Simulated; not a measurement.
# Al24Ga7SbN32 (charge +1): single-point calculation (part 1 of 3)

Al24Ga7SbN32 (defect cell, 64 atoms in the cell, total charge +1), computed with DFT PBE, scalar-relativistic, plane waves, PAW, spin-polarised.

The structure derives from a Materials Project entry.

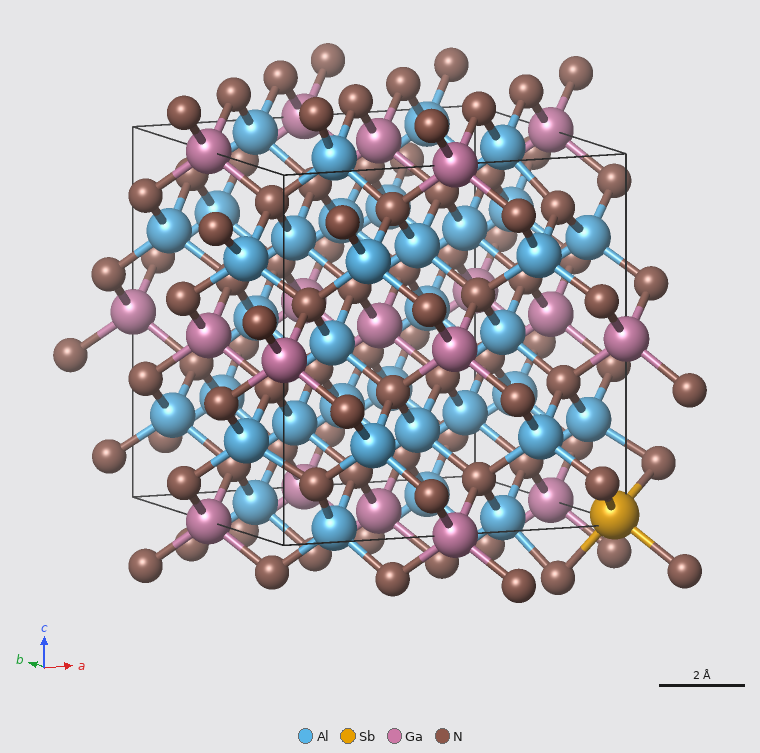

*The structure (ball-and-stick view of the cell of the calculation, seen slightly off an axis; bonded neighbours outside the cell are drawn too). An atom can appear more than once, as a periodic image.*

Near neighbours in the periodic cell (some may lie outside the picture): Al has 4 N at 1.84 to 1.95 Å; Sb has 4 N at 2.12 to 2.17 Å; Ga has 4 N at 1.92 to 1.96 Å; N has 3 Al at 1.87 to 1.91 Å and 1 Ga at 1.92 to 1.96 Å; N has 3 Al at 1.84 to 1.95 Å and 1 Sb at 2.12 to 2.17 Å.

### The input
```yaml
crystal:
  lattice:
    - [8.802877, 0.0, 0.0]
    - [0.0, 8.802877, 0.0]
    - [0.0, 0.0, 8.802877]
  atoms:
    - { symbol: Al, position: [0.2598224905, 0.2548890233, -0.001706094] }
    - { symbol: Al, position: [0.2520182188, 0.2508199048, 0.4995211712] }
    - { symbol: Al, position: [0.2484678109, 0.7517261872, 0.0034590243] }
    - { symbol: Al, position: [0.2500265536, 0.750223693, 0.5016426369] }
    - { symbol: Al, position: [0.7502855241, 0.2498762358, -0.0008095147] }
    - { symbol: Al, position: [0.7503883038, 0.2498251653, 0.4995829038] }
    - { symbol: Al, position: [0.7453268525, 0.7403717147, -0.0016727523] }
    - { symbol: Al, position: [0.749377411, 0.7481806799, 0.4994884105] }
    - { symbol: Al, position: [0.259790549, -0.0016173284, 0.2548418188] }
    - { symbol: Al, position: [0.2483962969, 0.0032814698, 0.7519553315] }
    - { symbol: Al, position: [0.252072008, 0.4994032515, 0.250880267] }
    - { symbol: Al, position: [0.2499961127, 0.501688219, 0.7501950166] }
    - { symbol: Al, position: [0.7505610758, -0.0008304107, 0.249784666] }
    - { symbol: Al, position: [0.7453607786, -0.001570855, 0.7404955036] }
    - { symbol: Al, position: [0.7504282766, 0.4996024519, 0.2498071291] }
    - { symbol: Al, position: [0.7493529427, 0.4994573979, 0.7481292234] }
    - { symbol: Al, position: [0.0010077935, 0.2496562989, 0.2498372429] }
    - { symbol: Al, position: [0.0018340002, 0.2549181527, 0.7404762078] }
    - { symbol: Al, position: [0.0018550893, 0.740376048, 0.2549302666] }
    - { symbol: Al, position: [-0.0031274543, 0.7517849047, 0.7519491816] }
    - { symbol: Al, position: [0.5006253664, 0.2497882023, 0.2497976513] }
    - { symbol: Al, position: [0.5007235565, 0.2508565557, 0.7481340328] }
    - { symbol: Al, position: [0.5008217819, 0.7481496406, 0.2508925801] }
    - { symbol: Al, position: [0.4985758973, 0.7502479191, 0.7501945895] }
    - { symbol: Sb, position: [-0.0228964346, 0.0230327772, 0.0234135018], spin: 0.2 }
    - { symbol: Ga, position: [0.0010618959, -0.0008527574, 0.5000128191] }
    - { symbol: Ga, position: [0.0010179295, 0.4997521459, -0.0007688381] }
    - { symbol: Ga, position: [0.0015165641, 0.5014146363, 0.501392869] }
    - { symbol: Ga, position: [0.5004581735, -0.0008192657, -0.000785388] }
    - { symbol: Ga, position: [0.4988242039, -0.0013208308, 0.5013863887] }
    - { symbol: Ga, position: [0.4987829109, 0.5014537401, -0.0012420165] }
    - { symbol: Ga, position: [0.5004834621, 0.4997159004, 0.4997293377] }
    - { symbol: "N", position: [0.3759791803, 0.3757041677, 0.1285773117] }
    - { symbol: "N", position: [0.3717431749, 0.373907351, 0.6284519411] }
    - { symbol: "N", position: [0.3746470146, 0.8703098968, 0.1283184844] }
    - { symbol: "N", position: [0.3689913588, 0.8726064179, 0.6312005308] }
    - { symbol: "N", position: [0.8733691706, 0.3738214898, 0.1268787746] }
    - { symbol: "N", position: [0.8716357383, 0.3757246856, 0.6242156503] }
    - { symbol: "N", position: [0.8621924973, 0.8441129687, 0.1379463925], spin: 0.2 }
    - { symbol: "N", position: [0.871971066, 0.8702956358, 0.6257728195] }
    - { symbol: "N", position: [0.3759255162, 0.1285983368, 0.375729073] }
    - { symbol: "N", position: [0.374639565, 0.1282168455, 0.8703381464] }
    - { symbol: "N", position: [0.3717753216, 0.6284358134, 0.3739246279] }
    - { symbol: "N", position: [0.3690446554, 0.6312084399, 0.8725708175] }
    - { symbol: "N", position: [0.8734593183, 0.1267646794, 0.3741149229] }
    - { symbol: "N", position: [0.8621220136, 0.1382467109, 0.8445201131], spin: 0.2 }
    - { symbol: "N", position: [0.8716189122, 0.6242474885, 0.3757598197] }
    - { symbol: "N", position: [0.8719594563, 0.6255071883, 0.8703636998] }
    - { symbol: "N", position: [0.1288154941, 0.3733219178, 0.3734081698] }
    - { symbol: "N", position: [0.1290920892, 0.3705256005, 0.8711478799] }
    - { symbol: "N", position: [0.1290901935, 0.8711506075, 0.3705273041] }
    - { symbol: "N", position: [0.1192064176, 0.8809416369, 0.8812164498], spin: 0.2 }
    - { symbol: "N", position: [0.6285708439, 0.3716200031, 0.3716328452] }
    - { symbol: "N", position: [0.6267106271, 0.3734720113, 0.8713699687] }
    - { symbol: "N", position: [0.6268789061, 0.8714334166, 0.3734041961] }
    - { symbol: "N", position: [0.6297595761, 0.8711393752, 0.8711404429] }
    - { symbol: "N", position: [0.1558953673, 0.1380001334, 0.1377406189], spin: 0.2 }
    - { symbol: "N", position: [0.1299187436, 0.1282067939, 0.6257925835] }
    - { symbol: "N", position: [0.1298852692, 0.6255320403, 0.128327374] }
    - { symbol: "N", position: [0.1276265636, 0.6312641472, 0.6311984016] }
    - { symbol: "N", position: [0.6263310886, 0.1268129165, 0.1268401783] }
    - { symbol: "N", position: [0.6244964964, 0.1285776027, 0.6242462049] }
    - { symbol: "N", position: [0.6245021436, 0.6242286946, 0.1285805972] }
    - { symbol: "N", position: [0.6263047456, 0.6284572011, 0.6284587137] }
magnetization:
  spin_polarized: true
total_charge: 1
basis:
  ecutwfc: 420
  fft_grid_basis: typed
kpoints:
  mp_grid: { grid: [2, 2, 2] }
hamiltonian:
  xc: pbe
  pseudopotentials: { kind: paw }
scf:
  occupations: { method: gaussian, width: 0.05 }
output:
  forces: true
  stress: false
  eigenvalues: true
  bader: true
  write_density: true
  volumetric_format: npy
  populations: true
```

Launched with:
```bash
dft run input.yaml --threads 8 --pin off --max-ram 16384MiB --backend cpu --events-out ev --progress --plain --runs-dir out
```

### The program's output
```
Engine: dft, aarch64-unknown-linux-gnu
Pseudopotentials: kind: paw
Pseudopotential: Al, paw, valence charge 3, recommended cutoff 420 eV (normal), Al.paw
Pseudopotential: Sb, paw, valence charge 15, recommended cutoff 420 eV (normal), Sb.paw
Pseudopotential: Ga, paw, valence charge 13, recommended cutoff 420 eV (normal), Ga.paw
Pseudopotential: N, paw, valence charge 5, recommended cutoff 420 eV (normal), N.paw
Functional definition: PBE
  parameter kappa = 0.804
  parameter beta = 0.06672455060314922
  exchange = pbe_x(kappa = kappa, mu = beta*pi^2/3)
  correlation = pbe_c(beta = beta)
Crystal: 64 atoms, lattice volume = 682.141 Å³
Basis set: ecut = 420 eV, 13301 PW (Γ), exchange–correlation on 120×120×120 points (8 copies of the dense FFT grid, shifted against one another)
Bands: 233, of which v1, the nominal top of the filled ones, is band 169 counted from 1 (168 counted from 0)
Symmetry: 1 space group operations
Space group: P1 (ITA 1), of the structure as read, at distance tolerance 8.8e-5 Å
Magnetic group: BNS 1.1 (UNI 1), of the structure as read, at distance tolerance 8.8e-5 Å
k-points: 8
Non-local potential: Al, projectors of the file, l = 0: 2, l = 1: 2, l = 2: 1
Non-local potential: Sb, projectors of the file, l = 0: 2, l = 1: 2, l = 2: 2, l = 3: 2
Non-local potential: Ga, projectors of the file, l = 0: 2, l = 1: 2, l = 2: 3, l = 3: 1
Non-local potential: N, projectors of the file, l = 0: 2, l = 1: 2, l = 2: 1
PAW form: soft (Blöchl's): semilocal exchange-correlation on the pseudo side does not see the compensation charge
PAW one-centre angular grid: Al, 110 points (default); XC on 64 Gauss nodes
PAW one-centre angular grid: Sb, 590 points (default); XC on 64 Gauss nodes
PAW one-centre angular grid: Ga, 590 points (default); XC on 64 Gauss nodes
PAW one-centre angular grid: N, 110 points (default); XC on 64 Gauss nodes
Initial density: superposition of atomic densities (chi_scale 0.1, normalization cell, long waves kept (reshape's long-wave potential 0.25 eV rms))
Starting moments: Σ|m| = 1 μB on 5 of 64 sites
Initial wavefunctions: pseudopotential atomic-orbital guess
Functional: x = pbe(κ = 0.804, μ = 0.2195149727645171), c = pbe(β = 0.06672455060314922)
SCF iter   1: F=—  HF=-58274.857719 eV  |F-HF|=—  |Δ(HF+E_count)|=         —  Δρ=6.94e-2 (↑6.86e-2 ↓6.94e-2)  dr2=1.50e2  dr2_m=8.18e-2  M=0.639 μB ∫|m|=0.734 μB  β_m=0.30  ethr=3.10e-3  ⟨swp⟩=5.5  Hψ=15716  notcnv=0  defer=431
preconditioner: auto → Kerker (q_TF=auto, 2.426 Å⁻¹)  [metal: Δε(μ)=0.048 eV  Ē_g=15.888 eV  σ=0.050 eV  W_gap=0.48  n_scr=170 (ndim 8)  ℏωp=25.7 eV  f_vac=0.000  D(μ)=7.82/eV (n_scr^D=32)]
spin=Collinear: Kerker preconditioning applied to the charge; magnetization (m = ρ↑ − ρ↓) channel mixes plain (no charge-response kernel on spin).
SCF iter   2: F=—  HF=-58246.251842 eV  |F-HF|=—  |Δ(HF+E_count)|=    2.86e1  Δρ=4.03e-2 (↑3.98e-2 ↓4.03e-2)  dr2=5.52e1  dr2_m=4.87e-2  M=0.746 μB ∫|m|=0.828 μB  β_m=0.30  ethr=3.10e-3  ⟨swp⟩=2.2  Hψ=7004  notcnv=0  defer=928
preconditioner: auto → Resta (q_TF=auto, 2.426 Å⁻¹)  ε∞=3.8  [insulator: Δε(μ)=0.108 eV  Ē_g=15.388 eV  σ=0.050 eV  W_gap=0.69  n_scr=170 (ndim 8)  ℏωp=25.7 eV  f_vac=0.000  D(μ)=4.55/eV (n_scr^D=18)  ε∞_Penn≈3.8]
spin=Collinear: Resta preconditioning applied to the charge; magnetization (m = ρ↑ − ρ↓) channel mixes plain (no charge-response kernel on spin).
SCF iter   3: F=—  HF=-58231.490776 eV  |F-HF|=—  |Δ(HF+E_count)|=    1.48e1  Δρ=1.76e-2 (↑1.74e-2 ↓1.76e-2)  dr2=6.34e0  dr2_m=2.54e-2  M=0.750 μB ∫|m|=0.827 μB  β_m=0.30  ethr=3.10e-3  ⟨swp⟩=3.9  Hψ=7096  notcnv=0  defer=922
SCF iter   4: F=—  HF=-58230.166092 eV  |F-HF|=—  |Δ(HF+E_count)|=    1.32e0  Δρ=4.46e-3 (↑4.29e-3 ↓4.46e-3)  dr2=3.16e-1  dr2_m=1.69e-2  M=0.783 μB ∫|m|=0.853 μB  β_m=0.30  ethr=1.88e-3  ⟨swp⟩=4.0  Hψ=6615  notcnv=0  defer=947
SCF iter   5: F=—  HF=-58230.222226 eV  |F-HF|=—  |Δ(HF+E_count)|=   5.61e-2  Δρ=2.79e-3 (↑2.79e-3 ↓2.71e-3)  dr2=1.27e-1  dr2_m=1.32e-2  M=0.857 μB ∫|m|=0.926 μB  β_m=0.30  ethr=9.36e-5  ⟨swp⟩=2.0  Hψ=4505  notcnv=0  defer=947
SCF iter   6: F=—  HF=-58230.256429 eV  |F-HF|=—  |Δ(HF+E_count)|=   3.42e-2  Δρ=1.64e-3 (↑1.64e-3 ↓1.56e-3)  dr2=1.24e-2  dr2_m=1.07e-2  M=0.920 μB ∫|m|=0.992 μB  β_m=0.30  ethr=3.76e-5  ⟨swp⟩=2.6  Hψ=5239  notcnv=0  defer=947
SCF iter   7: F=—  HF=-58230.267104 eV  |F-HF|=—  |Δ(HF+E_count)|=   1.07e-2  Δρ=1.24e-3 (↑1.24e-3 ↓1.19e-3)  dr2=2.16e-3  dr2_m=8.58e-3  M=0.969 μB ∫|m|=1.046 μB  β_m=0.30  ethr=3.68e-6  ⟨swp⟩=2.0  Hψ=5250  notcnv=0  defer=947
SCF iter   8: F=—  HF=-58230.272798 eV  |F-HF|=—  |Δ(HF+E_count)|=   5.69e-3  Δρ=9.90e-4 (↑9.90e-4 ↓9.71e-4)  dr2=3.57e-4  dr2_m=5.90e-3  M=0.990 μB ∫|m|=1.074 μB  β_m=0.30  ethr=6.40e-7  ⟨swp⟩=2.0  Hψ=5478  notcnv=0  defer=947
SCF iter   9: F=—  HF=-58230.276373 eV  |F-HF|=—  |Δ(HF+E_count)|=   3.58e-3  Δρ=7.73e-4 (↑7.60e-4 ↓7.73e-4)  dr2=5.57e-5  dr2_m=3.65e-3  M=0.997 μB ∫|m|=1.089 μB  β_m=0.30  ethr=1.06e-7  ⟨swp⟩=2.8  Hψ=5474  notcnv=0  defer=947
Mixer restart at iter 9: flushing history
spin-set hold released at iteration 9 (site moments contracting): the magnetisation degrees of freedom join the quasi-Newton model from the next iteration; the mixer history was flushed
SCF iter  10: F=—  HF=-58230.278233 eV  |F-HF|=—  |Δ(HF+E_count)|=   1.86e-3  Δρ=5.97e-4 (↑5.86e-4 ↓5.97e-4)  dr2=3.70e-5  dr2_m=2.17e-3  M=0.999 μB ∫|m|=1.097 μB  β_m=0.65  ethr=1.65e-8  ⟨swp⟩=3.0  Hψ=7351  notcnv=0  defer=947
SCF iter  11: F=—  HF=-58230.281317 eV  |F-HF|=—  |Δ(HF+E_count)|=   3.08e-3  Δρ=4.43e-5 (↑4.43e-5 ↓4.15e-5)  dr2=5.93e-6  dr2_m=9.85e-6  M=1.000 μB ∫|m|=1.124 μB  β_m=0.73  ethr=1.10e-8  ⟨swp⟩=4.0  Hψ=9420  notcnv=0  defer=947
SCF iter  12: F=—  HF=-58230.281531 eV  |F-HF|=—  |Δ(HF+E_count)|=   2.15e-4  Δρ=2.15e-5 (↑2.15e-5 ↓1.79e-5)  dr2=1.78e-6  dr2_m=1.96e-6  M=1.000 μB ∫|m|=1.125 μB  β_m=0.73  ethr=1.76e-9  ⟨swp⟩=2.0  Hψ=6227  notcnv=0  defer=947
SCF iter  13: F=—  HF=-58230.281532 eV  |F-HF|=—  |Δ(HF+E_count)|=   8.48e-7  Δρ=8.83e-6 (↑7.69e-6 ↓8.83e-6)  dr2=2.65e-7  dr2_m=3.53e-7  M=1.000 μB ∫|m|=1.126 μB  β_m=0.74  ethr=5.28e-10  ⟨swp⟩=2.0  Hψ=5478  notcnv=0  defer=947
SCF iter  14: F=—  HF=-58230.281532 eV  |F-HF|=—  |Δ(HF+E_count)|=   2.19e-7  Δρ=2.10e-6 (↑2.09e-6 ↓2.10e-6)  dr2=3.12e-8  dr2_m=2.02e-8  M=1.000 μB ∫|m|=1.126 μB  β_m=0.78  ethr=2.97e-11  ⟨swp⟩=18.8  Hψ=27722  notcnv=0
SCF iter  15: F=—  HF=-58230.281533 eV  |F-HF|=—  |Δ(HF+E_count)|=   1.23e-8  Δρ=8.47e-7 (↑7.88e-7 ↓8.47e-7)  dr2=8.14e-9  dr2_m=2.08e-9  M=1.000 μB ∫|m|=1.126 μB  β_m=0.76  ethr=9.25e-12  ⟨swp⟩=3.1  Hψ=9130  notcnv=0
SCF iter  16: F=-58230.281533 eV  HF=-58230.281533 eV  |F-HF|=1.46e-11  |Δ(HF+E_count)|=   1.25e-9  Δρ=2.02e-7 (↑2.00e-7 ↓2.02e-7)  dr2=4.02e-10  dr2_m=1.50e-10  M=1.000 μB ∫|m|=1.126 μB  ethr=2.42e-12  ⟨swp⟩=3.0  Hψ=7391  notcnv=0
SCF 1 converged in 16 iterations: F = -58230.281533 eV  dr2 = 4.02e-10
  greatest PAW one-centre occupation: 0.997 electrons in one spin orbital (limit 2), on the Sb atom at site 24 (counted from 0), in its partial waves of l = 2
```

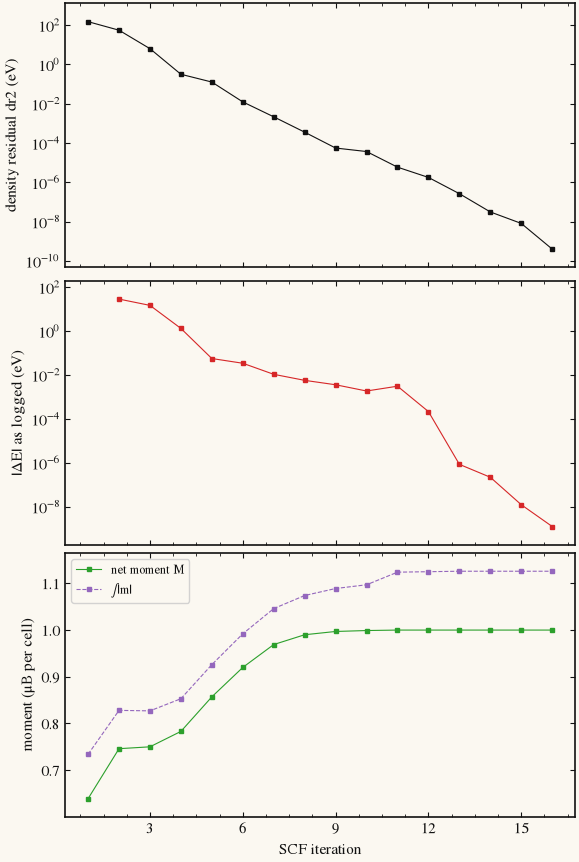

*Convergence of the self-consistent field: density residual dr2, size of the energy change and magnetic moment against the SCF iteration.*

The residual falls at every step. The net moment goes from 0.6 to 1.0 μB per cell.

```
SCF converged after 16 iterations
Magnetization: 1.0000 μB (169.0000 up, 168.0000 down)
Absolute magnetization: 1.1333 μB (∫|ρ↑−ρ↓|, with the PAW one-centre terms)
Spin contamination: 0.0032 ħ² per cell (⟨S²⟩ above its minimum at these occupations)
```

The run behind this (64 atoms in its input) needed 4.7 min (wall time) on 8 threads of Arm Neoverse N1, with a peak memory of 6.2 GiB. The host was shared, so the time is rough. The program was a development build.
